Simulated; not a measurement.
# Charge state 0 of Ca_Si in Si3N4 (P6_3/m), part 2 of 2

Wanted: the geometry of Ca_Si at charge 0 in Si3N4 (P6_3/m), and the states that it brings. We take a cell of 126 host atoms with 1 Si taken out and 1 Ca put in.

Plane-wave PAW DFT, PBEsol; relaxation and single points of a defect supercell.

So far: Set-up; Relaxing the atoms, PBEsol.

## Step 2: Relaxing the atoms, PBEsol (continued)

Level of this step: plane-wave PAW DFT, PBEsol; relaxation of all atoms of a defect supercell; PAW set soft_1.

The steps of the relaxation (22 of 24):

```tsv
step	energy less that of the first step (eV)	largest force component (eV/Å)
1	0.0000	9.8526
2	-7.2152	5.5193
3	-10.9310	1.0301
4	-11.0574	0.7283
5	-11.2129	0.2749
6	-11.2171	0.3229
8	-11.2428	0.0273
9	-11.2433	0.0336
10	-11.2439	0.0246
11	-11.2443	0.0207
12	-11.2447	0.0223
13	-11.2457	0.0414
14	-11.2266	0.2308
15	-11.2477	0.0477
16	-11.2553	0.0857
17	-11.2605	0.0600
19	-11.2613	0.0883
20	-11.2629	0.0649
21	-11.2647	0.0271
22	-11.2648	0.0217
23	-11.2649	0.0206
24	-11.2650	0.0175
```

Relaxation steps 14, 19 were tried and not accepted.

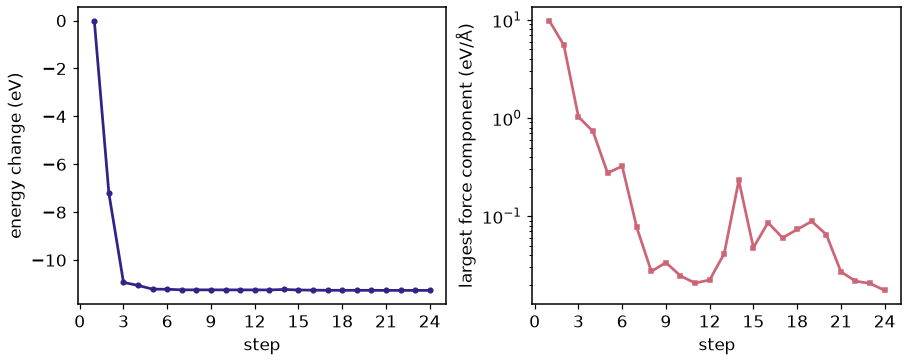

Energy and largest force along the relaxation.

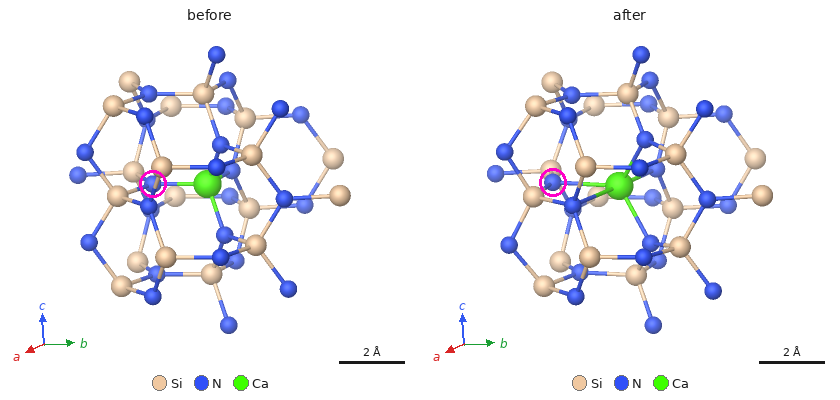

Before and after: the atoms that start within 5 Å of the centre. N62, which moves most, is ringed if it is among them.

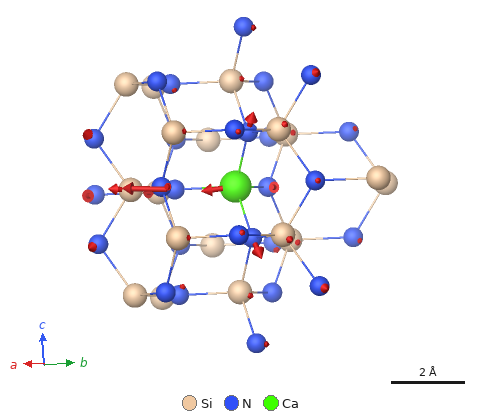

Displacements in the relaxation from the typed sites near the centre, exaggerated, the mean shift taken out; the longest in the cell stands for 0.71 Å.

The atoms that moved most (Å, from the sites as typed, ahead of the random displacement, the mean shift of all atoms taken out):

```tsv
atom	dx	dy	dz	length
N62	0.551	-0.442	0.050	0.708
Ca44	0.317	-0.100	-0.033	0.334
N71	-0.023	0.184	-0.237	0.301
N76	0.011	-0.288	-0.007	0.289
N113	0.000	0.167	0.206	0.265
Si52	0.055	-0.220	0.007	0.227
Si56	0.218	-0.004	0.015	0.218
N67	-0.163	-0.145	-0.003	0.218
```

The largest force component ends at 0.0175 eV/Å, within the tolerance of 0.02 eV/Å. The energy fell by 11.27 eV, counted from the randomly displaced start.

Neighbours of Ca44 at the end:

```tsv
atom	distance (Å)
N71	2.103
N113	2.117
N62	2.132
N67	2.168
N83	2.757
Si56	2.893
Si2	2.934
Si86	2.980
Si52	3.026
```

## Step 3: Single point on the relaxed structure

The relaxed structure is kept and the sampling changed to a 2×2×2 shifted mesh. This run also reports how far each state near the gap is spread, and the spin density at the nuclei.

The sampling is now a 2×2×2 shifted mesh.

Input file q0_M2.point/input.yaml:

```yaml
crystal:
  checkpoint: "../q0_M2.relax.run"
  host: checkpoint
basis:
  ecutwfc: 420
  xc_grid: 2
hamiltonian:
  xc: pbesol
  pseudopotentials: { kind: paw, paw: { folder: soft_1 }, xc_functional: pbe }
kpoints:
  mp_grid: { grid: [2, 2, 2], shift: [0.5, 0.5, 0.5] }
magnetization:
  spin_polarized: true
  initial_magnetization: 2
  spin_locking: { lock_magnetization: hard }
scf:
  occupations: { method: fermi_dirac, width: 0.01 }
  max_iter: 60
output:
  forces: true
  eigenvalues: true
  charged_corrections:
    epsilon: [4.29, 4.29, 4.37]
    static_epsilon: [8.29, 8.29, 8.25]
    defect_position: [0.352834, 0.473222, 0.583333]
  eigenstates: { localisation: true }
  populations: true
  efg: {}
  band_densities: [{ bands: [v1, v1] }, { bands: [c1, c1] }]
  write_density: true
  write_potential: true
  volumetric_format: npy
checkpoint:
  read: "../q0_M2.relax.run"
  write: "../q0_M2.point.run"
  compress: false
  write_wavefunctions: false
  write_every: 100000
```

Command:

```sh
> dft run input.yaml --threads 4 --pin off --max-ram 15073MiB --backend cpu --events-out ev --progress --plain --runs-dir out
```

Numbers of over 12 decimals in the logs are rounded to 6 here.

The log of the run:

```text
[...]
crystal.checkpoint: the structure is that of <dir>, a `relax` run, at its step 24: its result, under pbesol at a charge of 0 e; 126 atoms read, 0 with a starting moment; crystal.structure_sha256 for this input is
[...]
Crystal: 126 atoms, lattice volume = 1318.628 Å³
Basis set: ecut = 420 eV, 25805 PW (Γ), exchange–correlation on 180×180×120 points (8 copies of the dense FFT grid, shifted against one another)
Bands: 418, of which v1, the nominal top of the filled ones, is band 291 counted from 1 (290 counted from 0)
Symmetry: 1 space group operations
[...]
k-points: 4 of 8 (time reversal used)
[...]
Stability of the state it starts from, as read at its close in the collinear treatment: not read negative (Ritz values of 1 − χ₀K, real part plus size of imaginary part, from 0.95 to 1.1, by its mixing steps under no symmetry); [...]
Starting moments: Σ|m| = 2 μB on 126 of 126 sites; this step starts from the density that it was given
[...]
iter 1 solved again at ethr=7.11e-6 eV; its pass at ethr=3.10e-3 eV (dr2=4.14e-2 eV) is discarded
[...]
SCF iter  12: F=-62129.936733 eV  HF=-62129.936733 eV  |F-HF|=7.71e-10  |Δ(HF+E_count)|=   1.33e-9  Δρ=2.19e-7 (↑1.15e-7 ↓2.19e-7)  dr2=1.21e-9  dr2_m=1.37e-10  M=2.000 μB ∫|m|=2.153 μB  ethr=3.45e-12  ⟨swp⟩=7.0  Hψ=15474  notcnv=0
SCF 1 converged in 12 iterations: F = -62129.936733 eV  dr2 = 1.21e-9
[...]
SCF converged after 12 iterations
[...]
Magnetization: 2.0000 μB (292.0000 up, 290.0000 down)
Absolute magnetization: 2.1560 μB (∫|ρ↑−ρ↓|, with the PAW one-centre terms)
[...]
Per-site moments (μB) at R_I (Å): [(0.000409358, 0.710712), (0.000131664, 0.681716), (-2.522986922847395e-5, 0.708253), [... 123 left out ...]
Free energy (F): -62129.936733 eV
[...]
Internal energy: -62129.934764 eV  (E = F + TS)
E sigma→0 (E₀):  -62129.935749 eV
Entropy (-TS):   -0.001969 eV (-0.016 meV/atom)
Fermi energy:    8.090244 (↑ 10.341630, ↓ 8.082953) eV
[...]
--- Forces (eV/Å), atoms counted from 1 ---
  atom   1  Si     0.03370115    -0.01636147     0.00160816
  atom   2  Si     0.00062998    -0.01486015     0.03132705
  [... 41 atoms left out ...]
  atom  44  Ca    -0.03485030     0.00422804     0.01483133
  [... 4 atoms left out ...]
  atom  49  Si     0.05356772     0.00454117     0.08618990
  [... 12 atoms left out ...]
  atom  62  N      0.01802362    -0.01497461    -0.01842023
  [... 4 atoms left out ...]
  atom  67  N     -0.00950989    -0.00597440     0.00661286
  [... 3 atoms left out ...]
  atom  71  N      0.01610186     0.04636639    -0.00329552
  [... 11 atoms left out ...]
  atom  83  N      0.00376863     0.00595919    -0.00431110
  [... 2 atoms left out ...]
  atom  86  Si    -0.01484058     0.00653001    -0.05194580
  [... 4 atoms left out ...]
  atom  91  Si     0.05987896     0.04868429    -0.07692174
  [... 21 atoms left out ...]
  atom 113  N     -0.01043938     0.04302046     0.00326936
  [... 13 atoms left out ...]
  max |Σ_I F_I| component: 3.20e-5 eV/Å
--- PAW observables at the nuclei: V_zz in 10²¹ V/m², potentials from the cell's mean, atoms counted from 1 ---
  [... 2 lines on atoms farther from the defect left out ...]
  atom   2  Si V_zz =    +2.418994   η = 0.8567   by run symmetry: allowed
            electrostatic potential = -1360.486609 V   contact ρ = 12820.447180 e/Å³   contact ρ_s (e/Å³): all electrons -0.045172, valence -0.044177
  [... 82 lines on atoms farther from the defect left out ...]
  atom  44  Ca V_zz =    +1.087497   η = 0.2528   by run symmetry: allowed
[...]
atom  49  Si V_zz =    -2.452100   η = 0.4800   by run symmetry: allowed
[...]
atom  62  N  V_zz =    -5.852295   η = 0.5284   by run symmetry: allowed
[...]
atom  67  N  V_zz =    -3.426363   η = 0.2149   by run symmetry: allowed
[...]
atom  71  N  V_zz =    -3.725229   η = 0.4538   by run symmetry: allowed
[...]
atom  83  N  V_zz =    -4.125208   η = 0.1089   by run symmetry: allowed
[...]
atom  86  Si V_zz =    +2.378133   η = 0.9926   by run symmetry: allowed
[...]
atom  91  Si V_zz =    -2.462737   η = 0.4927   by run symmetry: allowed
[...]
atom 113  N  V_zz =    -3.829687   η = 0.4152   by run symmetry: allowed
[...]
--- Band table (eV; the first three rows and the last of 8) ---
[...]
[... further k-points left out ...]
--- Löwdin populations: 126 sites ---
  site symbol       q [e]    m [muB]
     0     Si      2.6425    -0.0003
     1     Si      2.6840    -0.0028
  [... 41 atoms left out ...]
    43     Ca      8.2063     0.0099
  [... 4 atoms left out ...]
    48     Si      2.6588    -0.0062
  [... 12 atoms left out ...]
    61      N      5.9152     0.4636
  [... 4 atoms left out ...]
    66      N      5.9800     0.2428
  [... 3 atoms left out ...]
    70      N      6.0403     0.1473
  [... 11 atoms left out ...]
    82      N      5.8993     0.0306
  [... 2 atoms left out ...]
    85     Si      2.6811    -0.0027
  [... 4 atoms left out ...]
    90     Si      2.6579    -0.0061
  [... 21 atoms left out ...]
   112      N      6.0376     0.1443
  [... 13 atoms left out ...]
  spilling = 0.014365 (of n_electrons = 582.000000)
--- Band densities, each state counted as filled ---
  window                                       electrons  max residual (eV)  cut levels
  bands: [v1, v1]                    1.000000 + 1.000000             7.0e-5           0
  bands: [c1, c1]                    1.000000 + 1.000000             1.0e-4           0
```

Wall time 12 min (4 threads of Intel Xeon Platinum 8259CL at 2.50GHz (Skylake/Cascade Lake), shared host); peak memory 10 GiB; 45 min of CPU time.

Reading the cycles: dr2 is the Hartree energy of the density residual (eV), the measure of convergence; HF is the Harris–Foulkes estimate of the energy, which meets the free energy F at convergence.

Under PBEsol at a 2×2×2 shifted mesh the largest force component on this structure is 0.09 eV/Å.

States next to the filling edge at the first k-point, on the run's own zero (eigenstates.tsv). The participation number counts the atoms that a state is spread over, of 126; bands count from 0.

```tsv
spin	band	energy (eV)	occupation	participation	largest share on	share
down	284	7.722	1.00	34.0	N113	0.10
down	285	7.747	1.00	24.5	N113	0.15
down	286	7.762	1.00	32.9	N71	0.08
down	287	7.887	1.00	26.6	N62	0.11
down	288	7.926	1.00	28.2	N113	0.11
down	289	8.007	1.00	15.4	N62	0.21
down	290	8.114	0.04	12.6	N67	0.23
down	291	8.343	0.00	7.7	N62	0.30
down	292	12.627	0.00	89.0	Si56	0.03
down	293	12.695	0.00	68.7	Si56	0.05
down	294	12.803	0.00	96.4	Si13	0.02
up	286	7.689	1.00	43.3	N62	0.06
up	287	7.744	1.00	46.3	N62	0.05
up	288	7.812	1.00	32.4	N62	0.09
up	289	7.841	1.00	33.1	N67	0.08
up	290	7.925	1.00	38.4	N66	0.07
up	291	8.000	1.00	28.7	N71	0.10
up	292	12.616	0.00	84.9	Si56	0.04
up	293	12.679	0.00	68.3	Si56	0.05
up	294	12.796	0.00	96.8	Si13	0.02
up	295	12.839	0.00	72.0	Si56	0.05
up	296	12.909	0.00	47.0	Si4	0.06
```

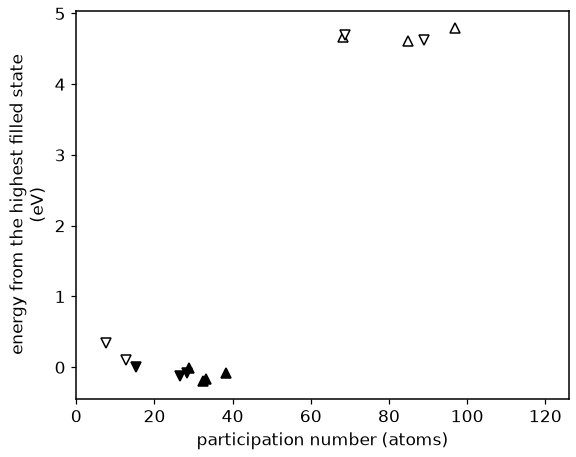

States next to the filling edge at the first k-point: energy against spread. Filled marks are occupied, open marks empty; triangles up and down are the spins.

Under PBEsol at the first k-point of a 2×2×2 shifted mesh, the highest filled state is spin down, spread over 15 of 126 atoms, and the lowest empty one, 0.11 eV above it, is spin down, spread over 13 of 126 atoms.

Löwdin populations of the atoms near the centre, and their excess over far atoms of the same element, which can also hold differences between inequivalent host sites (the log counts sites from 0):

```tsv
atom	distance from the centre (Å)	electrons	excess
Ca44	0.33	8.206	-
N67	1.96	5.980	0.077
N113	2.01	6.038	0.135
N71	2.04	6.040	0.137
N62	2.44	5.915	0.012
Si86	2.92	2.681	0.040
Si2	2.94	2.684	0.043
N83	2.99	5.899	-0.004
```

The largest moments in the atoms' spheres: N62 0.29, N76 0.17, N67 0.15, N71 0.09, N113 0.09, N22 0.04 μB.

Contact couplings A = (2/3) μ0 ge μB gN μN ρs / (2S h), for each element's most abundant magnetic isotope:

```tsv
atom	isotope	distance from the centre (Å)	contact spin density (e/Å³)	A (MHz)
Si52	29Si	3.23	-0.173	11.4
Si56	29Si	3.22	-0.128	8.4
N62	14N	2.44	0.232	5.6
Ca44	43Ca	0.33	0.245	-5.5
Si49	29Si	3.12	-0.0789	5.2
Si91	29Si	3.12	-0.0772	5.1
Si46	29Si	5.59	-0.0656	4.3
Si88	29Si	5.58	-0.0646	4.3
N76	14N	4.66	0.144	3.5
Si86	29Si	2.92	-0.0500	3.3
```

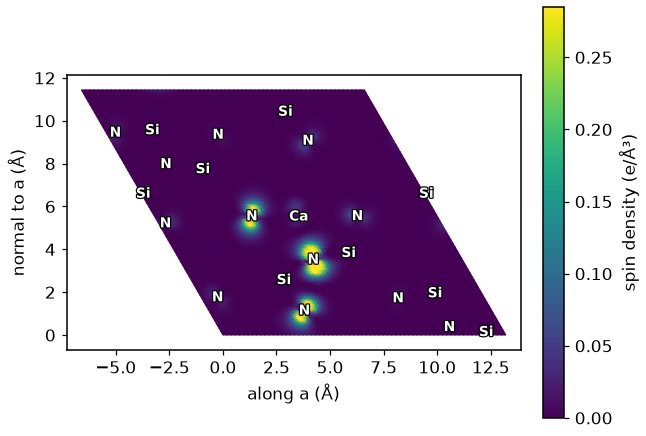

Spin density in the ab plane at fractional z = 0.583, through the centre, with atoms of Si and Ca and N within 0.45 Å of it.

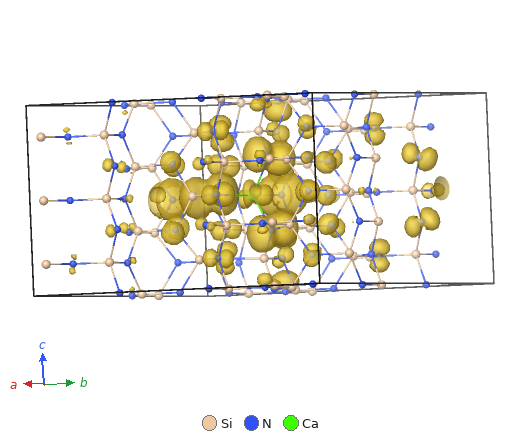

Surface of spin density = 0.0079 e/Å³, which holds about 70 % of the integral of its size.

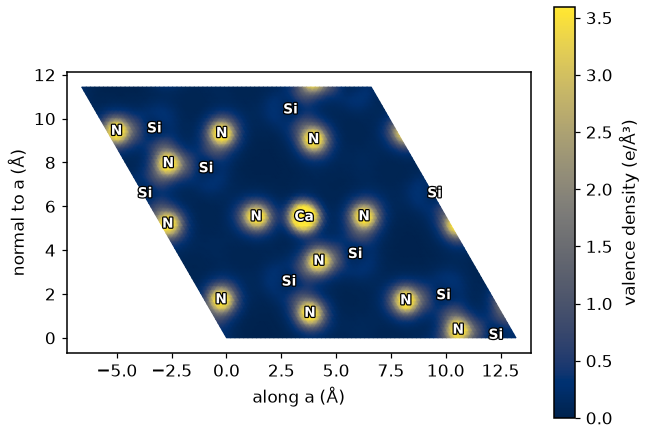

Valence density in the ab plane at fractional z = 0.583, through the centre, with atoms of Si and Ca and N within 0.45 Å of it. It is the smooth field of the valence electrons, not physical close to the nuclei.

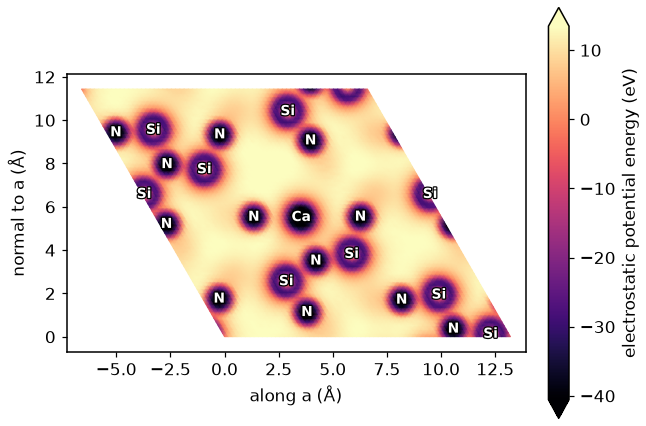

Electrostatic potential energy in the ab plane at fractional z = 0.583, through the centre, with atoms of Si and Ca and N within 0.45 Å of it. With pseudopotentials it is smooth inside the atoms' cores, unlike the true potential.

## Step 4: Outcome

```yaml
charge: 0
total_moment: 2.00 μB, locked in the input
energy_gained_in_the_first_finished_relaxation_of_this_state_as_set_up: 11.27 eV, from the randomly displaced start
largest_displacement_from_the_ideal_sites: 0.71 Å
neighbours_of_ca44: N 2.10, N 2.12, N 2.13, N 2.17, N 2.76, Si 2.89, Si 2.93 Å
move_of_ca44_off_its_site: 0.33 Å
highest_filled_state_at_the_first_k_point: spin down, spread over 15 of 126 atoms
lowest_empty_state_at_the_first_k_point: 0.11 eV above it, spin down, spread over 13 of 126 atoms
largest_moment_in_an_atom_s_sphere: 0.29 μB on N62
largest_contact_hyperfine_coupling: 11.4 MHz (29Si, Si52)
```

**Reading.** At charge 0 the cell relaxes by 11.27 eV from its start (a figure that depends in part on that start) in its first finished relaxation; after the last one (PBEsol) atoms stand up to 0.71 Å from the ideal sites; at the first k-point the highest filled state is spread over 15 of 126 atoms and the lowest empty one lies 0.11 eV above it. place-levels (PBEsol) holds charge 0 at 2 μB (lowest) and 0 μB (0.04 eV over the lowest), and puts (+1/0) at -0.06 eV (with band filling) and (0/−1) at 0.15 eV above the valence top, with a gap of 4.19 eV. The energy fell by 11.265 eV from the randomly displaced start; against the sites as typed, N62 ends farthest off, by 0.71 Å, once the mean shift is taken out. Limits: the images are only 8.7 Å apart; PBEsol makes the gap too small and tends to spread out bound carriers.

[Logs are printed without paths, hosts, clocks, repeated set-up lines and the standing remarks that a program may print on its own settings, such as how far it seeks lower states.]

[Hosts, paths, dates, database ids (printed as entryN), source tags and the programs' standing remarks are cut or masked in the printed files.]

[A defect's name tells the site on which it was built; relaxed atoms can leave that site.]

[For some hosts the program warned that the k-mesh of the response run may be too coarse for force constants and the static dielectric constant; such warnings are not shown here.]
